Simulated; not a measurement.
# C₆H₄OTi: one molecule under many settings, part 2 of 2

Gaussian basis; the settings change from run to run. Earlier steps stand in the parts before.

## 7. r2SCAN/6-31G

Options: rVV10 dispersion, the search for lower states set to full.

in.yaml

```yaml
crystal:
  periodic: [false, false, false]
  atoms:
    - {symbol: C, position_ang: [-0.830181, 0.913781, 2.902940]}
    - {symbol: C, position_ang: [-0.366223, 0.685324, 1.802975]}
    - {symbol: Ti, position_ang: [0.374055, 0.275954, -0.033382]}
    - {symbol: O, position_ang: [1.783942, 1.253104, -0.344582]}
    - {symbol: C, position_ang: [-1.030356, 0.656413, -1.436545]}
    - {symbol: C, position_ang: [-1.891424, 0.864237, -2.269178]}
    - {symbol: C, position_ang: [0.873164, -1.679461, -0.148279]}
    - {symbol: C, position_ang: [1.145615, -2.862418, -0.213888]}
    - {symbol: H, position_ang: [-1.242441, 1.109686, 3.867424]}
    - {symbol: H, position_ang: [2.536158, 1.588641, -0.829525]}
    - {symbol: H, position_ang: [-2.652553, 1.042256, -2.995596]}
    - {symbol: H, position_ang: [1.377343, -3.902619, -0.268465]}
basis:
  gaussian: {orbitals: 6-31G}
hamiltonian: {xc: {name: r2SCAN}, dispersion: rvv10}
scf: {lower_state_search: full}
output: {forces: true}
```

Run with:

```sh
$ dft run in.yaml --threads 4 --pin off --events-out ev --progress --plain --max-ram 11315MiB
```

Standard output (excerpt; [...] marks lines left out):

```text
Functional definition: r2SCAN+rVV10
  name "r2SCAN+rVV10"
  cite "Furness, Kaplan, Ning, Perdew & Sun, J. Phys. Chem. Lett. 11, 8208 (2020) doi:10.1021/acs.jpclett.0c02405"
  cite "Furness, Kaplan, Ning, Perdew & Sun, J. Phys. Chem. Lett. 11, 9248 (2020) doi:10.1021/acs.jpclett.0c03077"
  cite "Vydrov & Van Voorhis, J. Chem. Phys. 133, 244103 (2010) doi:10.1063/1.3521275"
  cite "Sabatini, Gorni & de Gironcoli, Phys. Rev. B 87, 041108(R) (2013) doi:10.1103/PhysRevB.87.041108"
  cite "Ning et al., Phys. Rev. B 106, 075422 (2022) doi:10.1103/PhysRevB.106.075422"
  parent "r2scan"
[...]
1369 factors; integrals over basis functions are off by at most 3.1e-4 eV
[...]
mean field -31433.33156865 eV, -1155.1536288706 hartree, gradient 4.1e-5 eV, S^2 0.000000; 3 other end points of the search recorded, 0 dependent functions left out
[...]
Atom 2 at     0.374055     0.275954    -0.033382 Å, force    -0.517724    -0.288474     0.234295 eV/Å
Atom 3 at     1.783942     1.253104    -0.344582 Å, force    -0.008455    -0.031906    -0.041679 eV/Å
Atom 4 at    -1.030356     0.656413    -1.436545 Å, force     1.589219    -0.386024     1.523622 eV/Å
Atom 5 at    -1.891424     0.864237    -2.269178 Å, force    -1.504338     0.371732    -1.465154 eV/Å
Atom 6 at     0.873164    -1.679461    -0.148279 Å, force    -0.498019     2.176005     0.110629 eV/Å
Atom 7 at     1.145615    -2.862418    -0.213888 Å, force     0.487893    -2.072671    -0.116985 eV/Å
Atom 8 at    -1.242441     1.109686     3.867424 Å, force    -0.015162     0.006914     0.034916 eV/Å
Atom 9 at     2.536158     1.588641    -0.829525 Å, force     0.455504     0.286810    -0.150539 eV/Å
Atom 10 at    -2.652553     1.042256    -2.995596 Å, force    -0.031708     0.003738    -0.023918 eV/Å
Atom 11 at     1.377343    -3.902619    -0.268465 Å, force     0.003616    -0.039797     0.000051 eV/Å
Dipole moment:     0.203713     0.054188    -0.193679 e Å
```

Run time: 20 s. Hardware: 4 threads of Arm Neoverse V1, shared host.

Largest force 2.242 eV/Å, dipole 1.37 D.

## 8. B97M-V/def2-TZVPP

Edit in.yaml of step 7 so:

```diff
@@ -16,5 +16,4 @@
 basis:
-  gaussian: {orbitals: 6-31G}
-hamiltonian: {xc: {name: r2SCAN}, dispersion: rvv10}
-scf: {lower_state_search: full}
+  gaussian: {orbitals: def2-TZVPP}
+hamiltonian: {xc: {name: B97M-V}}
 output: {forces: true}
```

Launched as before.

Standard output (excerpt; [...] marks lines left out):

```text
Functional definition: B97M-V
  name "B97M-V"
  cite "Mardirossian & Head-Gordon, J. Chem. Phys. 142, 074111 (2015) doi:10.1063/1.4907719"
  cite "Becke, J. Chem. Phys. 107, 8554 (1997) doi:10.1063/1.475007"
  cite "Vydrov & Van Voorhis, J. Chem. Phys. 133, 244103 (2010) doi:10.1063/1.3521275"
  # Of w^i u^j: cxij and so on, Table III.
[...]
  gx(w, u) = cx00 + cx01*u + cx02*u^2 + (cx10 + cx11*u)*w
  gss(w, u) = css00 + css02*u^2 + css10*w + (css32*w^3 + css42*w^4)*u^2
  gos(w, u) = cos00 + cos01*u + cos03*u^3 + cos10*w + cos32*w^3*u^2
[...]
      + integral(e_c_pw_mod_opposite_spin*gos(b97_w_opposite, b97_u_opposite)) + vv10(b, c)
1899 factors; their error is unknown
[...]
mean field -31442.58487348 eV, -1155.4936815509 hartree, gradient 4.2e-5 eV, S^2 0.000000; 0 other end points of the search recorded, 0 dependent functions left out
[...]
Atom 2 at     0.374055     0.275954    -0.033382 Å, force    -0.164119    -0.130959     0.006388 eV/Å
Atom 3 at     1.783942     1.253104    -0.344582 Å, force     0.479732     0.308901    -0.145366 eV/Å
Atom 4 at    -1.030356     0.656413    -1.436545 Å, force     0.023527    -0.010847     0.030598 eV/Å
Atom 5 at    -1.891424     0.864237    -2.269178 Å, force    -0.343317     0.086728    -0.333227 eV/Å
Atom 6 at     0.873164    -1.679461    -0.148279 Å, force    -0.015663     0.036917     0.004420 eV/Å
Atom 7 at     1.145615    -2.862418    -0.213888 Å, force     0.112392    -0.472327    -0.024880 eV/Å
Atom 8 at    -1.242441     1.109686     3.867424 Å, force     0.107593    -0.053911    -0.256723 eV/Å
Atom 9 at     2.536158     1.588641    -0.829525 Å, force    -0.175808    -0.085637     0.100506 eV/Å
Atom 10 at    -2.652553     1.042256    -2.995596 Å, force     0.201797    -0.049051     0.193664 eV/Å
Atom 11 at     1.377343    -3.902619    -0.268465 Å, force    -0.063423     0.276402     0.014180 eV/Å
Dipole moment:     0.176171     0.055830    -0.152002 e Å
```

Wall time 26 s (4 threads of Arm Neoverse V1, shared host).

Largest force 0.589 eV/Å, dipole 1.15 D.

## 9. r2SCAN0/def2-mTZVP

This run has charge +1, multiplicity 2, coordinates scaled by 0.96, D4 dispersion, relativity set to scalar.

in.yaml

```yaml
crystal:
  periodic: [false, false, false]
  atoms:
    - {symbol: C, position_ang: [-0.796974, 0.877230, 2.786823]}
    - {symbol: C, position_ang: [-0.351574, 0.657911, 1.730856]}
    - {symbol: Ti, position_ang: [0.359093, 0.264915, -0.032047]}
    - {symbol: O, position_ang: [1.712584, 1.202980, -0.330798]}
    - {symbol: C, position_ang: [-0.989142, 0.630157, -1.379083]}
    - {symbol: C, position_ang: [-1.815767, 0.829668, -2.178411]}
    - {symbol: C, position_ang: [0.838238, -1.612282, -0.142348]}
    - {symbol: C, position_ang: [1.099790, -2.747921, -0.205332]}
    - {symbol: H, position_ang: [-1.192743, 1.065299, 3.712727]}
    - {symbol: H, position_ang: [2.434712, 1.525096, -0.796344]}
    - {symbol: H, position_ang: [-2.546451, 1.000566, -2.875772]}
    - {symbol: H, position_ang: [1.322249, -3.746514, -0.257726]}
basis:
  gaussian: {orbitals: def2-mTZVP}
total_charge: 1
magnetization: {spin_polarized: true, initial_magnetization: 1}
hamiltonian: {xc: {name: r2SCAN0}, dispersion: d4, pseudopotentials: {relativity: scalar}}
output: {forces: true}
```

Launched as before.

Standard output (excerpt; [...] marks lines left out):

```text
Functional definition: r2SCAN0
  name "r2SCAN0"
  cite "Bursch, Neugebauer, Ehlert & Grimme, J. Chem. Phys. 156, 134105 (2022) doi:10.1063/5.0086040"
  cite "Furness, Kaplan, Ning, Perdew & Sun, J. Phys. Chem. Lett. 11, 8208 (2020) doi:10.1021/acs.jpclett.0c02405"
  cite "Furness, Kaplan, Ning, Perdew & Sun, J. Phys. Chem. Lett. 11, 9248 (2020) doi:10.1021/acs.jpclett.0c03077"
  parent r2scan
[...]
1748 factors; integrals over basis functions are off by at most 7.6e-4 eV
[...]
mean field -31533.24941255 eV, -1158.8255419071 hartree, gradient 9.6e-6 eV, S^2 0.790888; 6 other end points of the search recorded, 0 dependent functions left out
[...]
reference -31533.24942639 eV, -1158.8255424155 hartree; 35, 34 occupied and 148, 149 virtual orbitals, 1748 factors
Total energy: -31533.34726964 eV, -1158.8291380887 hartree
Relativity: scalar
[...]
Atom 2 at     0.359093     0.264915    -0.032047 Å, force     0.043261     0.023061    -0.010452 eV/Å
Atom 3 at     1.712584     1.202980    -0.330798 Å, force    -0.438106     0.185668     0.934931 eV/Å
Atom 4 at    -0.989142     0.630157    -1.379083 Å, force     3.496249    -0.847142     3.379093 eV/Å
Atom 5 at    -1.815767     0.829668    -2.178411 Å, force    -3.578187     0.835479    -3.427922 eV/Å
Atom 6 at     0.838238    -1.612282    -0.142348 Å, force    -1.108298     4.800427     0.262764 eV/Å
Atom 7 at     1.099790    -2.747921    -0.205332 Å, force     1.092722    -4.891104    -0.265873 eV/Å
Atom 8 at    -1.192743     1.065299     3.712727 Å, force    -0.704313     0.349234     1.674087 eV/Å
Atom 9 at     2.434712     1.525096    -0.796344 Å, force     2.173707     1.007772    -1.335155 eV/Å
Atom 10 at    -2.546451     1.000566    -2.875772 Å, force    -1.309121     0.318289    -1.261656 eV/Å
Atom 11 at     1.322249    -3.746514    -0.257726 Å, force     0.414081    -1.795950    -0.095520 eV/Å
Dipole moment:    -0.196007    -0.190910    -0.053606 e Å
```

Run time: 42 s. Hardware: 4 threads of Arm Neoverse V1, shared host; peak memory 0.9 GiB.

Largest force 5.117 eV/Å, ⟨S²⟩ 0.791.

## 10. r2SCANh/def2-TZVPP

Set apart from the defaults: unrestricted orbitals, atoms shaken by 0.03 Å, D3(BJ) with three-body dispersion, relativity set to none, the search for lower states set to light.

in.yaml

```yaml
crystal:
  periodic: [false, false, false]
  atoms:
    - {symbol: C, position_ang: [-0.825663, 0.937561, 2.922715]}
    - {symbol: C, position_ang: [-0.392678, 0.713933, 1.782637]}
    - {symbol: Ti, position_ang: [0.388450, 0.286207, -0.002897]}
    - {symbol: O, position_ang: [1.787582, 1.234228, -0.302798]}
    - {symbol: C, position_ang: [-1.001504, 0.664626, -1.421636]}
    - {symbol: C, position_ang: [-1.915117, 0.936916, -2.247035]}
    - {symbol: C, position_ang: [0.911330, -1.659111, -0.159092]}
    - {symbol: C, position_ang: [1.184672, -2.907227, -0.224313]}
    - {symbol: H, position_ang: [-1.213946, 1.162560, 3.855807]}
    - {symbol: H, position_ang: [2.543515, 1.596900, -0.833191]}
    - {symbol: H, position_ang: [-2.661605, 1.017197, -3.003405]}
    - {symbol: H, position_ang: [1.381429, -3.912142, -0.275647]}
basis:
  gaussian: {orbitals: def2-TZVPP}
magnetization: {spin_polarized: true, initial_magnetization: 0}
hamiltonian: {xc: {name: r2SCANh}, dispersion: d3bjatm, pseudopotentials: {relativity: none}}
scf: {lower_state_search: light}
output: {forces: true}
```

Same command.

Standard output (excerpt; [...] marks lines left out):

```text
Functional definition: r2SCANh
  name "r2SCANh"
  cite "Bursch, Neugebauer, Ehlert & Grimme, J. Chem. Phys. 156, 134105 (2022) doi:10.1063/5.0086040"
  cite "Furness, Kaplan, Ning, Perdew & Sun, J. Phys. Chem. Lett. 11, 8208 (2020) doi:10.1021/acs.jpclett.0c02405"
  cite "Furness, Kaplan, Ning, Perdew & Sun, J. Phys. Chem. Lett. 11, 9248 (2020) doi:10.1021/acs.jpclett.0c03077"
  parent r2scan
[...]
1908 factors; their error is unknown
[...]
mean field -31441.69551918 eV, -1155.4609983830 hartree, gradient 7.4e-5 eV, S^2 0.000000; 1 other end points of the search recorded, 0 dependent functions left out
[...]
reference -31441.69553685 eV, -1155.4609990325 hartree; 35, 35 occupied and 302, 302 virtual orbitals, 1908 factors
Total energy: -31441.79750126 eV, -1155.4647461555 hartree
Atom 0 at    -0.825663     0.937561     2.922715 Å, force     1.170546    -0.548055    -3.188044 eV/Å
[...]
Atom 2 at     0.388450     0.286207    -0.002897 Å, force    -0.694312    -0.684400    -0.368215 eV/Å
Atom 3 at     1.787582     1.234228    -0.302798 Å, force     2.270315     1.342853    -1.112303 eV/Å
Atom 4 at    -1.001504     0.664626    -1.421636 Å, force    -2.791337     0.982534    -2.433436 eV/Å
Atom 5 at    -1.915117     0.936916    -2.247035 Å, force     2.805783    -1.141707     2.305637 eV/Å
Atom 6 at     0.911330    -1.659111    -0.159092 Å, force     1.096154    -5.156186    -0.206901 eV/Å
Atom 7 at     1.184672    -2.907227    -0.224313 Å, force    -1.476115     6.800779     0.350427 eV/Å
Atom 8 at    -1.213946     1.162560     3.855807 Å, force    -0.464570     0.214486     1.178732 eV/Å
Atom 9 at     2.543515     1.596900    -0.833191 Å, force    -1.380265    -0.666859     0.962740 eV/Å
Atom 10 at    -2.661605     1.017197    -3.003405 Å, force    -0.055643     0.183076     0.065522 eV/Å
Atom 11 at     1.381429    -3.912142    -0.275647 Å, force     0.371285    -1.769189    -0.096382 eV/Å
Dipole moment:     0.202511     0.084429    -0.134247 e Å
```

It took 40 s on 4 threads of Arm Neoverse V1, shared host; peak memory 1.7 GiB.

Largest force 6.968 eV/Å, dipole 1.24 D, ⟨S²⟩ 0.000.

## 11. All runs side by side

```tsv
level	charge	multiplicity	geometry	functions	energy (eV)	time
SPW92/def2-SVPD	0	1	shaken, point charge	209	-31308.040	2.9 s
BLYP/aug-cc-pVDZ	1	2	relaxed	256	-31436.334	2.4 min
HSE06/def2-TZVP	0	1	shaken, point charge	286	-31427.854	11 s
wB97X/cc-pVTZ-DK	0	1	relaxed	334	-31568.459	19 s
MP2/def2-TZVPD	0	1	relaxed	346	-31410.206	28 s
r2SCAN/6-31G	0	1	relaxed	100	-31433.332	20 s
B97M-V/def2-TZVPP	0	1	relaxed	337	-31442.585	26 s
r2SCAN0/def2-mTZVP	1	2	scaled	183	-31533.347	42 s
r2SCANh/def2-TZVPP	0	1	shaken	337	-31441.798	40 s
```

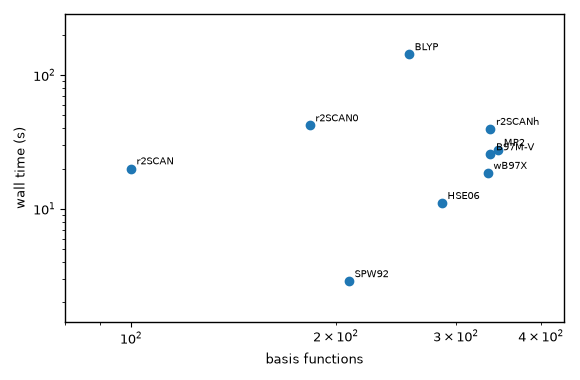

Wall time against the number of basis functions (shared host).

## 12. What came out

This closing draws on all 2 parts.

| quantity | value |
| --- | --- |
| runs | 9 |
| quickest | SPW92/def2-SVPD, 2.9 s |
| slowest | BLYP/aug-cc-pVDZ, 2.4 min |
| spread of total energies, same state and geometry | 158.3 eV |
| dipole, same state and geometry | 1.15 to 1.37 D |

In words: Run time spans a factor of 50, from SPW92/def2-SVPD to BLYP/aug-cc-pVDZ. The jobs differ in tasks and options as well as level. Total energies at one charge and spin differ by 158 eV between levels, so only differences within one level mean anything. Some of these runs are scalar-relativistic and others not, which shifts the totals of all-electron atoms past neon by several eV an atom and more; core potentials, where a basis has them, take the core out of the total altogether. At the PBE0-D4/def2-TZVP geometry and in the same state, the sound runs without point charges leave forces up to 2.24 eV/Å (r2SCAN/6-31G), against 7.0 eV/Å where the atoms were moved.
